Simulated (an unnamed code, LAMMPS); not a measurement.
# Charge trapping in amorphous 63SiO2-37Rb2O (mol %) (105 atoms)

Aim: add and remove one electron in amorphous 63SiO2-37Rb2O (mol %) (105 atoms), with atoms held and relaxed, and read trapping energy and localisation.

Main program and level: unnamed code; Kohn-Sham DFT, RPBE, PAW (set soft_2), plane waves.

### Step 1. The starting structure

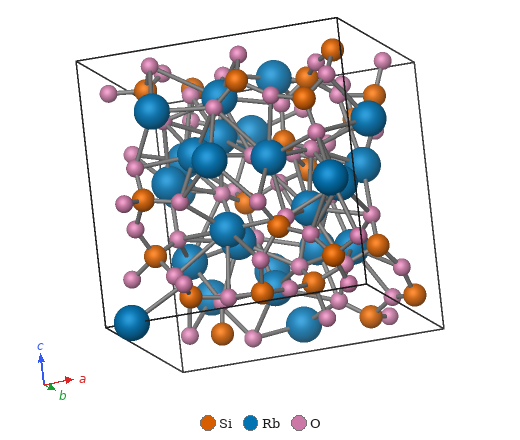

The starting structure, seen from a free direction (silicon orange, rubidium blue, oxygen pink).

The cell holds 105 atoms: 22 Si, 26 Rb and 57 O. Cell: a = 11.982 Å, b = 11.982 Å, c = 11.982 Å, α = 90.0°, β = 90.0°, γ = 90.0°. 105 atoms (22 Si, 26 K, 57 O) placed at random at 2.46 g/cm³, melted at 5000 K for 10 ps at fixed volume with the Morse and Coulomb pair potential with partial charges (Pedone, Malavasi, Menziani, Cormack and Segre, J. Phys. Chem. B 110, 11780 (2006)). Quenched from 5000 K to 300 K at 100 K/ps and fixed volume, held 10 ps at zero pressure, then minimised at fixed cell. Then K was replaced by Rb and the cell scaled by 1.013 (the potential has no terms for the new elements, so the cell is a start for a DFT relaxation).

What the set-up can't give: The quench rate of 100 K/ps is many orders above laboratory rates, so the cell is likely richer in defects and strain than a real sample. The network of bonds at the start is that of the classical potential that made the cell, and needn't be the one that DFT or experiment would give. Only the Γ point is sampled, in a cell whose shortest periodic width is 12 Å.

### Step 2. Single point at the start

A single point comes first, to see the forces before anything moves.

File input.yaml:

```yaml
crystal:
  lattice:
    - [11.98206, 0.0, 0.0]
    - [0.0, 11.98206, 0.0]
    - [0.0, 0.0, 11.98206]
  atoms:
    - { symbol: Si, position: [0.53982, 0.23726, 0.08185] }
    - { symbol: Si, position: [0.73565, 0.46539, 0.89479] }
    - { symbol: Si, position: [0.57082, 0.09294, 0.84924] }
    - { symbol: Si, position: [0.81759, 0.0936, 0.74198] }
    - { symbol: Si, position: [0.63026, 0.71836, 0.61016] }
    - { symbol: Si, position: [0.15754, 0.33715, 0.91946] }
    - { symbol: Si, position: [0.67431, 0.46626, 0.13544] }
    - { symbol: Si, position: [0.92922, 0.47594, 0.23679] }
    - { symbol: Si, position: [0.93994, 0.61761, 0.82048] }
    - { symbol: Si, position: [0.62598, 0.44995, 0.67176] }
    - { symbol: Si, position: [0.65295, 0.15016, 0.29834] }
    - { symbol: Si, position: [0.98996, 0.68678, 0.07591] }
    - { symbol: Si, position: [0.28888, 0.54196, 0.01961] }
    - { symbol: Si, position: [0.27842, 0.20211, 0.10372] }
    - { symbol: Si, position: [0.2143, 0.77953, 0.99037] }
    - { symbol: Si, position: [0.79638, 0.83014, 0.79094] }
    - { symbol: Si, position: [0.89985, 0.25654, 0.93798] }
    - { symbol: Si, position: [0.37135, 0.76687, 0.53603] }
    - { symbol: Si, position: [0.16013, 0.12724, 0.47328] }
    - { symbol: Si, position: [0.13045, 0.31907, 0.29933] }
    - { symbol: Si, position: [0.86476, 0.08534, 0.1442] }
    - { symbol: Si, position: [0.7725, 0.84735, 0.05675] }
    - { symbol: Rb, position: [0.36289, 0.531, 0.7439] }
    - { symbol: Rb, position: [0.33732, 0.26012, 0.63535] }
    - { symbol: Rb, position: [0.48678, 0.95762, 0.09266] }
    - { symbol: Rb, position: [0.07328, 0.93847, 0.65773] }
    - { symbol: Rb, position: [0.68367, 0.48224, 0.41744] }
    - { symbol: Rb, position: [0.43404, 0.33147, 0.84758] }
    - { symbol: Rb, position: [0.77309, 0.68865, 0.29209] }
    - { symbol: Rb, position: [0.09288, 0.0273, 0.007] }
    - { symbol: Rb, position: [0.98965, 0.31819, 0.67609] }
    - { symbol: Rb, position: [0.17119, 0.63514, 0.32493] }
    - { symbol: Rb, position: [0.17408, 0.46304, 0.58803] }
    - { symbol: Rb, position: [0.16021, 0.92589, 0.24215] }
    - { symbol: Rb, position: [0.62933, 0.20267, 0.57006] }
    - { symbol: Rb, position: [0.45391, 0.02521, 0.55723] }
    - { symbol: Rb, position: [0.38013, 0.99614, 0.31742] }
    - { symbol: Rb, position: [0.54567, 0.70131, 0.96512] }
    - { symbol: Rb, position: [0.41643, 0.30535, 0.3501] }
    - { symbol: Rb, position: [0.60063, 0.8425, 0.34507] }
    - { symbol: Rb, position: [0.24299, 0.07769, 0.784] }
    - { symbol: Rb, position: [0.17094, 0.71736, 0.71876] }
    - { symbol: Rb, position: [0.86289, 0.28949, 0.45122] }
    - { symbol: Rb, position: [0.3926, 0.87201, 0.81234] }
    - { symbol: Rb, position: [0.90259, 0.02401, 0.41997] }
    - { symbol: Rb, position: [0.87652, 0.58491, 0.56554] }
    - { symbol: Rb, position: [0.46117, 0.71191, 0.1923] }
    - { symbol: Rb, position: [0.38725, 0.54648, 0.35032] }
    - { symbol: O, position: [0.20878, 0.34887, 0.79851] }
    - { symbol: O, position: [0.10616, 0.75991, 0.07947] }
    - { symbol: O, position: [0.50433, 0.76644, 0.59012] }
    - { symbol: O, position: [0.31652, 0.64599, 0.55727] }
    - { symbol: O, position: [0.80537, 0.44815, 0.1816] }
    - { symbol: O, position: [0.19988, 0.44051, 0.99481] }
    - { symbol: O, position: [0.1345, 0.15701, 0.60179] }
    - { symbol: O, position: [0.82147, 0.54998, 0.8316] }
    - { symbol: O, position: [0.9075, 0.51533, 0.36176] }
    - { symbol: O, position: [0.66659, 0.81582, 0.12812] }
    - { symbol: O, position: [0.17325, 0.85994, 0.89153] }
    - { symbol: O, position: [0.29076, 0.57593, 0.14611] }
    - { symbol: O, position: [0.30682, 0.85979, 0.60678] }
    - { symbol: O, position: [0.80646, 0.35276, 0.9233] }
    - { symbol: O, position: [0.32765, 0.81819, 0.04331] }
    - { symbol: O, position: [0.63584, 0.43672, 0.80942] }
    - { symbol: O, position: [0.61828, 0.58724, 0.65002] }
    - { symbol: O, position: [0.02139, 0.55686, 0.73868] }
    - { symbol: O, position: [0.11996, 0.00456, 0.44453] }
    - { symbol: O, position: [0.29218, 0.07468, 0.12785] }
    - { symbol: O, position: [0.6964, 0.78731, 0.70957] }
    - { symbol: O, position: [0.65084, 0.26971, 0.35455] }
    - { symbol: O, position: [0.69533, 0.5234, 0.01031] }
    - { symbol: O, position: [0.70169, 0.71949, 0.4988] }
    - { symbol: O, position: [0.61267, 0.34798, 0.10344] }
    - { symbol: O, position: [0.40512, 0.25804, 0.09055] }
    - { symbol: O, position: [0.46649, 0.12, 0.76932] }
    - { symbol: O, position: [0.97827, 0.0435, 0.19143] }
    - { symbol: O, position: [0.56985, 0.15266, 0.18563] }
    - { symbol: O, position: [0.40694, 0.51508, 0.96576] }
    [... 21 atom lines left out ...]
    - { symbol: O, position: [0.20986, 0.26402, 0.20267] }
    - { symbol: O, position: [0.01772, 0.37374, 0.23997] }
    - { symbol: O, position: [0.89194, 0.16642, 0.83282] }
    - { symbol: O, position: [0.09259, 0.22239, 0.39072] }
    - { symbol: O, position: [0.292, 0.14735, 0.44776] }
    - { symbol: O, position: [0.3866, 0.78935, 0.40457] }
kpoints:
  mp_grid: { grid: [1, 1, 1] }
hamiltonian:
  xc: rpbe
scf:
  occupations: { method: fixed }
output:
  forces: true
```

Launch:

```bash
dft run input.yaml --threads 4 --pin off --max-ram 8192MiB --backend cpu --events-out ev --progress --plain --runs-dir out
```

Numbers of over 12 decimals in the logs are rounded to 6 here.

Log:

```text
Engine: dft, x86_64-unknown-linux-gnu
Pseudopotentials: kind: paw
Pseudopotential: Si, paw, valence charge 4, recommended cutoff 420 eV (normal), Si.paw
Pseudopotential: Rb, paw, valence charge 9, recommended cutoff 420 eV (normal), Rb.paw
Pseudopotential: O, paw, valence charge 6, recommended cutoff 420 eV (normal), O.paw
Functional definition: RPBE
  parameter kappa = 0.804
  parameter beta = 0.066725
  exchange = rpbe_x(kappa = kappa, mu = beta*pi^2/3)
  correlation = pbe_c(beta = beta)
Crystal: 105 atoms, lattice volume = 1720.262 Å³
Basis set: ecut = 420 eV, 33401 PW (Γ), exchange–correlation on 162×162×162 points (8 copies of the dense FFT grid, shifted against one another)
Bands: 437, of which v1, the nominal top of the filled ones, is band 332 counted from 1 (331 counted from 0)
Symmetry: 1 space group operations
Space group: P1 (ITA 1), of the structure as read, at distance tolerance 1.2e-4 Å
k-points: 1
Non-local potential: Si, projectors of the file, l = 0: 2, l = 1: 2, l = 2: 2
Non-local potential: Rb, projectors of the file, l = 0: 3, l = 1: 2, l = 2: 2
Non-local potential: O, projectors of the file, l = 0: 2, l = 1: 2, l = 2: 1
PAW form: soft (Blöchl's): semilocal exchange-correlation on the pseudo side does not see the compensation charge
PAW frozen core: Si, regenerated for the run's functional, and the local potential with it (the file was generated under x = pbe(κ = 0.804, μ = 0.219515), c = pbe(β = 0.066725))
PAW frozen core: Rb, regenerated for the run's functional, and the local potential with it (the file was generated under x = pbe(κ = 0.804, μ = 0.219515), c = pbe(β = 0.066725))
PAW frozen core: O, regenerated for the run's functional, and the local potential with it (the file was generated under x = pbe(κ = 0.804, μ = 0.219515), c = pbe(β = 0.066725))
PAW one-centre angular grid: Si, 110 points (default); XC on 64 Gauss nodes
PAW one-centre angular grid: Rb, 110 points (default); XC on 64 Gauss nodes
PAW one-centre angular grid: O, 110 points (default); XC on 64 Gauss nodes
Initial density: superposition of atomic densities (neutral atoms: chi_scale 0, normalization atom), corrected by the library's trained network
Initial wavefunctions: pseudopotential atomic-orbital guess
Functional: x = rpbe, c = pbe(β = 0.066725)
SCF iter   1: F=—  HF=-131716.545645 eV  |F-HF|=—  |Δ(HF+E_count)|=         —  Δρ=3.97e-3  dr2=3.47e-1  ethr=1.77e-3  ⟨swp⟩=5.0  Hψ=1467  notcnv=0  defer=103
preconditioner: auto → Resta (q_TF=auto, 2.328 Å⁻¹)  ε∞=3.1  [insulator: Δε(μ)=3.023 eV  Ē_g=15.317 eV  n_scr=364 (ndim 8)  ℏωp=22.1 eV  f_vac=0.102  ε∞_Penn≈3.1]
SCF iter   2: F=—  HF=-131716.499785 eV  |F-HF|=—  |Δ(HF+E_count)|=   4.59e-2  Δρ=2.18e-3  dr2=7.10e-2  ethr=5.22e-5  ⟨swp⟩=3.0  Hψ=700  notcnv=0  defer=103
SCF iter   3: F=—  HF=-131716.503104 eV  |F-HF|=—  |Δ(HF+E_count)|=   3.32e-3  Δρ=8.82e-4  dr2=1.92e-2  ethr=1.07e-5  ⟨swp⟩=3.0  Hψ=592  notcnv=0  defer=101
automatic band count: iteration 3 solves 435 bands in place of 437: the levels show a gap, and the empty bands left out lie too high to hold charge; the band table lists the bands solved (type scf.n_extra_bands for more)
SCF iter   4: F=—  HF=-131716.503746 eV  |F-HF|=—  |Δ(HF+E_count)|=   6.42e-4  Δρ=2.68e-4  dr2=1.39e-3  ethr=2.90e-6  ⟨swp⟩=3.0  Hψ=605  notcnv=0  defer=101
SCF iter   5: F=—  HF=-131716.504307 eV  |F-HF|=—  |Δ(HF+E_count)|=   5.61e-4  Δρ=1.95e-4  dr2=5.19e-4  ethr=2.09e-7  ⟨swp⟩=3.0  Hψ=644  notcnv=0  defer=101
SCF iter   6: F=—  HF=-131716.504277 eV  |F-HF|=—  |Δ(HF+E_count)|=   2.99e-5  Δρ=3.81e-5  dr2=2.70e-5  ethr=7.82e-8  ⟨swp⟩=3.0  Hψ=629  notcnv=0  defer=101
SCF iter   7: F=—  HF=-131716.508600 eV  |F-HF|=—  |Δ(HF+E_count)|=   4.32e-3  Δρ=2.40e-5  dr2=7.60e-6  ethr=4.06e-9  ⟨swp⟩=2.0  Hψ=769  notcnv=0  defer=101
SCF iter   8: F=—  HF=-131716.508600 eV  |F-HF|=—  |Δ(HF+E_count)|=   1.07e-7  Δρ=8.26e-6  dr2=1.00e-6  ethr=1.14e-9  ⟨swp⟩=2.0  Hψ=642  notcnv=0  defer=101
SCF iter   9: F=-131716.508601 eV  HF=-131716.508601 eV  |F-HF|=8.36e-8  |Δ(HF+E_count)|=   6.78e-7  Δρ=2.13e-6  dr2=9.24e-8  ethr=1.51e-11  ⟨swp⟩=3.0  Hψ=1711  notcnv=0
SCF 1 converged in 9 iterations: F = -131716.508601 eV  dr2 = 9.24e-8
  greatest PAW one-centre occupation: 0.974 electrons in one spin orbital (limit 2), on the Rb atom at site 27 (counted from 0), in its partial waves of l = 0
SCF converged after 9 iterations
Free energy (F): -131716.508601 eV
Harris-Foulkes:  -131716.508601 eV  (|F-HF|=8.36e-8)
Internal energy: -131716.508601 eV  (E = F + TS)
E sigma→0 (E₀):  -131716.508601 eV
Fermi energy:    5.736483 eV
--- Per-component energies (eV) ---
  E_band       = -2522.337979
  E_kinetic    = 16279.638489
  E_local      = -41286.869645  (includes V_loc(G=0)·N_el)
  E_nonlocal   = 7691.883642
  E_hartree    = 13975.758845
  E_xc         = -8967.260171
  E_vxc        = -10117.981844  (∫ρ·V_xc dr)
  E_paw        = -88699.543821  (= ΣΔE_a)
  E_vpaw       = -3040.672678  (= ΣTr[D̂ρ^β])
  E_aug_tail   = 0.143273  (compensation charges beyond the density's cutoff)
  E_ewald      = -30706.821761
  E_core_change = -3.437453  (= ΣΔE_core)
  E_smearing   = -0.000000  (= −TS)
  E_closure    = -0.000000  (closes the sum)
  Σ components = -131716.508601   (vs F -131716.508601, Δ=0.00e0)
--- Forces (eV/Å), atoms counted from 1 ---
  atom   1  Si     0.30155966    -0.79004924     0.36893817
  atom   2  Si     1.67260829    -0.00711897    -0.33610198
  atom   3  Si     0.36128723    -0.88651766     0.32324061
  atom   4  Si    -1.77467334    -0.36990036     1.26532786
  atom   5  Si    -0.11853138    -0.73654209    -0.16097318
  atom   6  Si     1.04658561     0.46010977     1.31522811
  atom   7  Si     0.91426684    -0.85745166    -0.58498191
  atom   8  Si    -0.45118388     0.41176317    -0.18640369
  atom   9  Si    -1.20989844     0.36174763     1.61604178
  atom  10  Si     1.28137155     0.85123424    -0.10672416
  atom  11  Si     0.02193324     0.53306938    -0.98530528
  atom  12  Si    -0.65847390     0.30861438    -1.86329335
  atom  13  Si     0.15465959     0.57931675    -0.72846372
  atom  14  Si     0.27611497     0.56880970    -0.24392958
[...]
atom 104  O      1.04496234     0.19129913    -0.06819223
  atom 105  O      0.09818349     0.06450421    -1.36886929
  max |Σ_I F_I| component: 2.93e-5 eV/Å
```

The job ended after 19 s (4 threads of AMD EPYC 7R43, shared host; peak memory 2.1 GiB).

The r.m.s. force at the start is 0.67 eV/Å.

(Continued in part 2 of 4.)

[Logs are printed without paths, hosts, clocks, repeated set-up lines and the standing remarks that a program may print on its own settings, such as how far it seeks lower states.]

[Hosts, paths, dates, database ids (printed as entryN), source tags and the programs' standing remarks are cut or masked in the printed files.]
